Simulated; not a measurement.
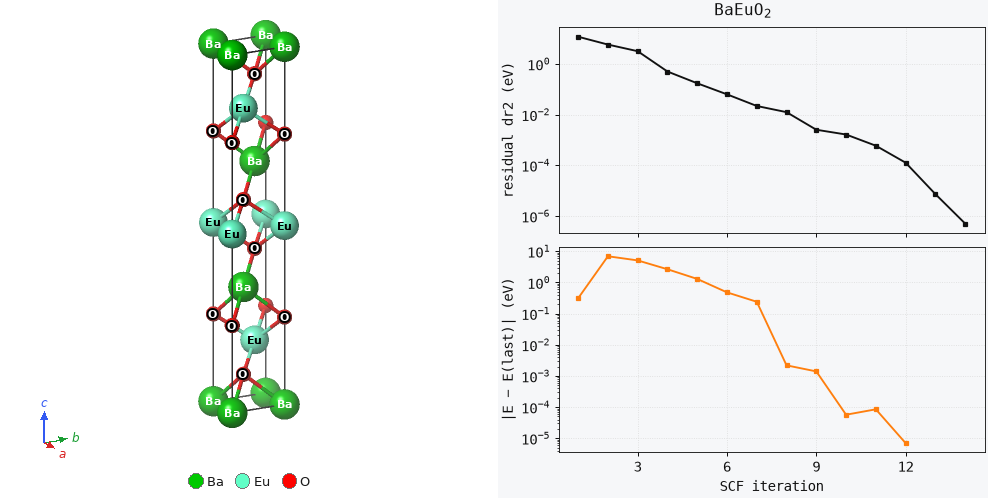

Beside the plot: the structure in its conventional cell.

The plot shows the SCF iterations of a calculation: density residual dr2, distance of the Harris–Foulkes energy from its last value. Energy differences below 3 × 10⁻⁶ eV aren't drawn.

BaEuO2 (4 atoms in the cell), run with an electronic-structure code.

```
crystal:
  lattice:
    - [1.886950214048, 1.089431214045, 6.18769020915]
    - [-1.886950214048, 1.089431214045, 6.18769020915]
    - [-3.419741143118e-39, -2.17886242804, 6.187690209159]
  atoms:
    - { symbol: Ba, position: [-1.305021102429e-40, 1.305021102429e-40, -3.718014652302e-57] }
    - { symbol: Eu, position: [0.5, 0.5, 0.5], spin: 7.0, spin_axis: [0, 0, 1] }
    - { symbol: O, position: [0.2442401716029, 0.2442401716029, 0.2442401716029] }
    - { symbol: O, position: [0.7557598283971, 0.7557598283971, 0.7557598283971] }
basis:
  ecutwfc: 420
  ecutrho_ratio: 4
kpoints:
  mp_grid: { grid: [10, 10, 10] }
hamiltonian:
  xc: lda
  hubbard: { sites: [{ species: Eu, l: f, u_eff: 5.0 }], double_counting: fll }
  pseudopotentials: { kind: paw_fr }
scf:
  occupations: { method: gaussian, width: 0.05 }
output:
  forces: true
  stress: true
magnetization:
  noncollinear: true
  spin_orbit: true
```

Command:
```bash
dft run input.yaml --threads 4 --pin off --max-ram 9216MiB --backend cpu --events-out ev --progress --plain --runs-dir out
```

Did the calculation converge?

It did not finish: the time limit cut it off after 14 iterations. The residual is still falling at the last step (down to 5 × 10⁻⁷). The program keeps the magnetisation out of the quasi-Newton mixer until iteration 6 and then restarts the mixer with it.

The run behind this (4 atoms in its input) was stopped at its time limit after 2 min of wall time on 4 threads of Arm Neoverse N1, with a peak memory of 1.6 GiB. The host was shared, and the program was a development build.
